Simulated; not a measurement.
# CH3FN2Si: one molecule under many settings, part 2 of 2

Gaussian basis; the settings change from run to run.

## (7) B2PLYP/aug-pcseg-2

Options: unrestricted orbitals.

in.yaml reads:

```yaml
crystal:
  periodic: [false, false, false]
  atoms:
    - {symbol: N, position_ang: [1.129717, 0.718067, 0.647269]}
    - {symbol: Si, position_ang: [-0.202512, 0.277147, -0.271873]}
    - {symbol: F, position_ang: [-0.795948, 1.630986, -0.843758]}
    - {symbol: C, position_ang: [-1.118513, -1.207651, -0.224594]}
    - {symbol: N, position_ang: [-0.289118, -1.165220, -1.233259]}
    - {symbol: H, position_ang: [1.728134, 0.054434, 1.105215]}
    - {symbol: H, position_ang: [1.427005, 1.672694, 0.743264]}
    - {symbol: H, position_ang: [-1.786567, -2.037556, 0.021936]}
basis:
  gaussian: {orbitals: aug-pcseg-2}
magnetization: {spin_polarized: true, initial_magnetization: 0}
hamiltonian: {xc: {name: B2PLYP}}
output: {forces: true}
```

On the command line:

```sh
dft run in.yaml --threads 2 --pin off --events-out ev --progress --plain --max-ram 4352MiB
```

The log of the run, cut to the lines that bear on the results:

```text
Functional definition: B2PLYP
  name "B2PLYP"
  cite "Grimme, J. Chem. Phys. 124, 034108 (2006) doi:10.1063/1.2148954"
  cite "Becke, Phys. Rev. A 38, 3098 (1988) doi:10.1103/PhysRevA.38.3098"
  cite "Lee, Yang & Parr, Phys. Rev. B 37, 785 (1988) doi:10.1103/PhysRevB.37.785"
[...]
1906 factors; integrals over basis functions are off by at most 8.9e-4 eV
[...]
mean field -14648.71745863 eV, -538.3304373474 hartree, gradient 2.3e-6 eV, S^2 0.000000; 0 other end points of the search recorded, 0 dependent functions left out
9 core orbitals not correlated: weight in the atoms' cores, before any rotation towards them, 1.000 or more for the frozen orbitals, at most 0.000 for the correlated occupied ones
reference -14648.71764783 eV, -538.3304443004 hartree; 14, 14 occupied and 280, 280 virtual orbitals, 1906 factors
second order -30.02021733 eV of doubles, -0.00000000 eV of singles
[...]
Total energy: -14656.82310651 eV, -538.6283144128 hartree
Atom 0 at     1.129717     0.718067     0.647269 Å, force     0.120822     0.029026     0.074692 eV/Å
Atom 1 at    -0.202512     0.277147    -0.271873 Å, force     0.000488     0.067356     0.024893 eV/Å
Atom 2 at    -0.795948     1.630986    -0.843758 Å, force    -0.049467     0.107271    -0.047424 eV/Å
Atom 3 at    -1.118513    -1.207651    -0.224594 Å, force    -0.473639    -0.255982     0.407022 eV/Å
Atom 4 at    -0.289118    -1.165220    -1.233259 Å, force     0.304540    -0.073203    -0.425007 eV/Å
Atom 5 at     1.728134     0.054434     1.105215 Å, force    -0.008718     0.043594    -0.008853 eV/Å
Atom 6 at     1.427005     1.672694     0.743264 Å, force     0.006543    -0.043250     0.010385 eV/Å
Atom 7 at    -1.786567    -2.037556     0.021936 Å, force     0.099432     0.125186    -0.035707 eV/Å
Dipole moment:     0.238278     0.136277     0.570411 e Å
```

Run time: 72 s. Hardware: 2 threads of Arm Neoverse V2, shared host; peak memory 1.7 GiB.

Largest force 0.675 eV/Å, dipole 3.04 D, ⟨S²⟩ 0.000.

## (8) wB97M-V/aug-pcseg-2

in.yaml, as its differences from that of step 7:

```diff
@@ -13,4 +13,3 @@
   gaussian: {orbitals: aug-pcseg-2}
-magnetization: {spin_polarized: true, initial_magnetization: 0}
-hamiltonian: {xc: {name: B2PLYP}}
+hamiltonian: {xc: {name: wB97M-V}}
 output: {forces: true}
```

Same command.

The log of the run, cut to the lines that bear on the results:

```text
Functional definition: wB97M-V
  name "wB97M-V"
  cite "Mardirossian & Head-Gordon, J. Chem. Phys. 144, 214110 (2016) doi:10.1063/1.4952647"
  cite "Becke, J. Chem. Phys. 107, 8554 (1997) doi:10.1063/1.475007"
  cite "Vydrov & Van Voorhis, J. Chem. Phys. 133, 244103 (2010) doi:10.1063/1.3521275"
  # Of w^i u^j: cxij and so on, Table III.
[...]
  gx(w, u) = 1 - cx + cx01*u + cx10*w
  gss(w, u) = css00 + css04*u^4 + css10*w + css20*w^2 + css43*w^4*u^3
  gos(w, u) = cos00 + cos10*w + (cos20 + cos21*u)*w^2 + (cos60 + cos61*u)*w^6
[...]
      + integral(e_c_pw_mod_opposite_spin*gos(b97_w_opposite, b97_u_opposite)) + vv10(b, c)
1287 factors; their error is unknown
543 factors; integrals over basis functions are off by at most 4.1e-5 eV
[...]
mean field -14662.14941136 eV, -538.8240525055 hartree, gradient 8.3e-5 eV, S^2 0.000000; 0 other end points of the search recorded, 0 dependent functions left out
[...]
reference -14662.14948888 eV, -538.8240553543 hartree; 23, 23 occupied and 280, 280 virtual orbitals, 1287 factors
Total energy: -14662.14948888 eV, -538.8240553543 hartree
Atom 0 at     1.129717     0.718067     0.647269 Å, force     0.068539     0.026019     0.048434 eV/Å
Atom 1 at    -0.202512     0.277147    -0.271873 Å, force     0.039355    -0.122981    -0.059356 eV/Å
Atom 2 at    -0.795948     1.630986    -0.843758 Å, force    -0.050089     0.111756    -0.039847 eV/Å
Atom 3 at    -1.118513    -1.207651    -0.224594 Å, force    -0.168832    -0.167503     0.098997 eV/Å
Atom 4 at    -0.289118    -1.165220    -1.233259 Å, force     0.015146     0.048547     0.024955 eV/Å
Atom 5 at     1.728134     0.054434     1.105215 Å, force    -0.013258     0.028936    -0.010675 eV/Å
Atom 6 at     1.427005     1.672694     0.743264 Å, force    -0.000982    -0.036209     0.002632 eV/Å
Atom 7 at    -1.786567    -2.037556     0.021936 Å, force     0.110121     0.111435    -0.065139 eV/Å
Dipole moment:     0.237336     0.138459     0.574156 e Å
```

Wall time 25 s (2 threads of Arm Neoverse V2, shared host); peak memory 1.3 GiB.

Largest force 0.258 eV/Å, dipole 3.06 D.

## (9) LC-wPBE/def2-SVPD

Options: high accuracy.

in.yaml, as its differences from that of step 8:

```diff
@@ -12,4 +12,5 @@
 basis:
-  gaussian: {orbitals: aug-pcseg-2}
-hamiltonian: {xc: {name: wB97M-V}}
+  gaussian: {orbitals: def2-SVPD}
+hamiltonian: {xc: {name: LC-wPBE}}
+accuracy: high
 output: {forces: true}
```

Launched as before.

The log of the run, cut to the lines that bear on the results:

```text
Functional definition: LC-wPBE
  name "LC-wPBE"
  cite "Vydrov & Scuseria, J. Chem. Phys. 125, 234109 (2006) doi:10.1063/1.2409292"
  cite "Heyd & Scuseria, J. Chem. Phys. 120, 7274 (2004) doi:10.1063/1.1668634"
  cite "Ernzerhof & Perdew, J. Chem. Phys. 109, 3313 (1998) doi:10.1063/1.476928"
  cite "Perdew, Burke & Ernzerhof, Phys. Rev. Lett. 77, 3865 (1996) doi:10.1103/PhysRevLett.77.3865"
  parent pbe
[...]
2654 factors; integrals over basis functions are off by at most 3.5e-9 eV
726 factors; integrals over basis functions are off by at most 1.9e-9 eV
[...]
mean field -14647.29235682 eV, -538.2780658218 hartree, gradient 5.2e-8 eV, S^2 0.000000; 0 other end points of the search recorded, 0 dependent functions left out
[...]
reference -14647.29235682 eV, -538.2780658218 hartree; 23, 23 occupied and 108, 108 virtual orbitals, 2654 factors
Total energy: -14647.29235682 eV, -538.2780658218 hartree
Atom 0 at     1.129717     0.718067     0.647269 Å, force     0.151660     0.062576     0.126247 eV/Å
Atom 1 at    -0.202512     0.277147    -0.271873 Å, force     0.327532    -1.018974     0.319460 eV/Å
Atom 2 at    -0.795948     1.630986    -0.843758 Å, force    -0.542711     1.188643    -0.486555 eV/Å
Atom 3 at    -1.118513    -1.207651    -0.224594 Å, force     0.141796    -0.014854    -0.202044 eV/Å
Atom 4 at    -0.289118    -1.165220    -1.233259 Å, force    -0.163750    -0.163395     0.069963 eV/Å
Atom 5 at     1.728134     0.054434     1.105215 Å, force     0.129977    -0.146006     0.109957 eV/Å
Atom 6 at     1.427005     1.672694     0.743264 Å, force     0.062644     0.213522     0.023811 eV/Å
Atom 7 at    -1.786567    -2.037556     0.021936 Å, force    -0.107150    -0.121510     0.039162 eV/Å
Dipole moment:     0.238516     0.115667     0.594530 e Å
```

Run time: 8 s. Hardware: 2 threads of Arm Neoverse V2, shared host; peak memory 0.55 GiB.

Largest force 1.394 eV/Å, dipole 3.13 D.

## (10) B97M-V/def2-TZVP

Set apart from the defaults: charge -1, multiplicity 2, a point charge of -1.00 e beside it.

in.yaml, as its differences from that of step 9:

```diff
@@ -12,5 +12,6 @@
 basis:
-  gaussian: {orbitals: def2-SVPD}
-hamiltonian: {xc: {name: LC-wPBE}}
-accuracy: high
+  gaussian: {orbitals: def2-TZVP, point_charges: [{charge: -1.00, position_ang: [5.190, -0.532, 0.365]}]}
+total_charge: -1
+magnetization: {spin_polarized: true, initial_magnetization: 1}
+hamiltonian: {xc: {name: B97M-V}}
 output: {forces: true}
```

Same command.

The log of the run, cut to the lines that bear on the results:

```text
Functional definition: B97M-V
  name "B97M-V"
  cite "Mardirossian & Head-Gordon, J. Chem. Phys. 142, 074111 (2015) doi:10.1063/1.4907719"
  cite "Becke, J. Chem. Phys. 107, 8554 (1997) doi:10.1063/1.475007"
  cite "Vydrov & Van Voorhis, J. Chem. Phys. 133, 244103 (2010) doi:10.1063/1.3521275"
  # Of w^i u^j: cxij and so on, Table III.
[...]
  gx(w, u) = cx00 + cx01*u + cx02*u^2 + (cx10 + cx11*u)*w
  gss(w, u) = css00 + css02*u^2 + css10*w + (css32*w^3 + css42*w^4)*u^2
  gos(w, u) = cos00 + cos01*u + cos03*u^3 + cos10*w + cos32*w^3*u^2
[...]
      + integral(e_c_pw_mod_opposite_spin*gos(b97_w_opposite, b97_u_opposite)) + vv10(b, c)
1030 factors; their error is unknown
[...]
mean field -14657.54197956 eV, -538.6547325100 hartree, gradient 5.5e-6 eV, S^2 0.756359; 5 other end points of the search recorded, 0 dependent functions left out
[...]
reference -14657.54203668 eV, -538.6547346090 hartree; 24, 23 occupied and 155, 156 virtual orbitals, 1030 factors
Total energy: -14657.54203668 eV, -538.6547346090 hartree
Atom 0 at     1.129717     0.718067     0.647269 Å, force     0.231297     0.815145     0.472931 eV/Å
Atom 1 at    -0.202512     0.277147    -0.271873 Å, force    -1.054827    -3.473223    -0.080925 eV/Å
Atom 2 at    -0.795948     1.630986    -0.843758 Å, force    -0.073799     1.292874    -0.324829 eV/Å
Atom 3 at    -1.118513    -1.207651    -0.224594 Å, force    -3.175683     0.504802     4.244048 eV/Å
Atom 4 at    -0.289118    -1.165220    -1.233259 Å, force     3.688152     0.958266    -4.291681 eV/Å
Atom 5 at     1.728134     0.054434     1.105215 Å, force     0.063511     0.123722    -0.300480 eV/Å
Atom 6 at     1.427005     1.672694     0.743264 Å, force     0.225825    -0.224558    -0.053215 eV/Å
Atom 7 at    -1.786567    -2.037556     0.021936 Å, force    -0.175109    -0.031922     0.207192 eV/Å
Dipole moment:     0.908751     1.016184     0.564655 e Å
```

Run time: 30 s. Hardware: 2 threads of Arm Neoverse V2, shared host; peak memory 0.55 GiB.

Largest force 5.739 eV/Å, ⟨S²⟩ 0.756.

## (11) All runs side by side

```
               level  charge  multiplicity               geometry  functions  energy (eV)   time
  B2PLYP/aug-cc-pVDZ       0             1                 shaken        146   -14651.487   13 s
B2GP-PLYP/cc-pVTZ-DK       0             1                relaxed        196   -14674.904  4.9 s
      PBEsol/cc-pVTZ       0             1                relaxed        196   -14614.602  1.6 s
      B3LYP/def2-SVP       0             1                 shaken         89   -14653.479  1.1 s
  PBE0-DH/def2-mTZVP       0             1  relaxed, point charge        107   -14651.581  2.4 s
  B2PLYP/aug-pcseg-2       0             1                relaxed        303   -14656.823   72 s
 wB97M-V/aug-pcseg-2       0             1                relaxed        303   -14662.149   25 s
   LC-wPBE/def2-SVPD       0             1                relaxed        131   -14647.292    8 s
    B97M-V/def2-TZVP      -1             2  relaxed, point charge        179   -14657.542   30 s
```

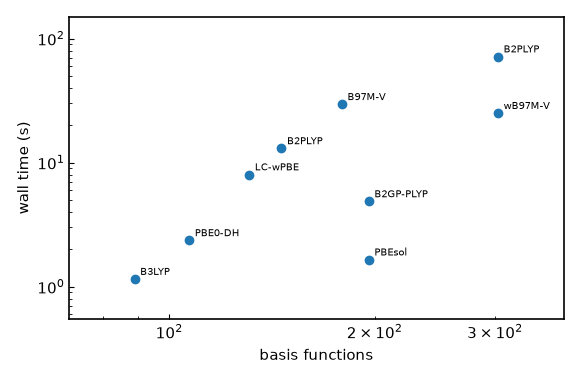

Wall time against the number of basis functions (shared host).

## (12) Results

This closing draws on all 2 parts.

```
                                         quantity                     value
                                             runs                         9
                                         quickest     B3LYP/def2-SVP, 1.1 s
                                          slowest  B2PLYP/aug-pcseg-2, 72 s
spread of total energies, same state and geometry                   60.3 eV
                  dipole, same state and geometry            2.94 to 3.13 D
```

Run time spans a factor of 62, from B3LYP/def2-SVP to B2PLYP/aug-pcseg-2. The jobs differ in tasks and options as well as level. Total energies at one charge and spin differ by 60 eV between levels, so only differences within one level mean anything. Some of these runs are scalar-relativistic and others not, which shifts the totals of all-electron atoms past neon by eV; core potentials, where a basis has them, take the core out of the total altogether. At the PBE0-D4/def2-TZVP geometry and in the same state, runs without warnings or point charges leave forces up to 1.39 eV/Å (LC-wPBE/def2-SVPD). At that geometry and state the dipole changes by 6 % between the lowest and highest value.
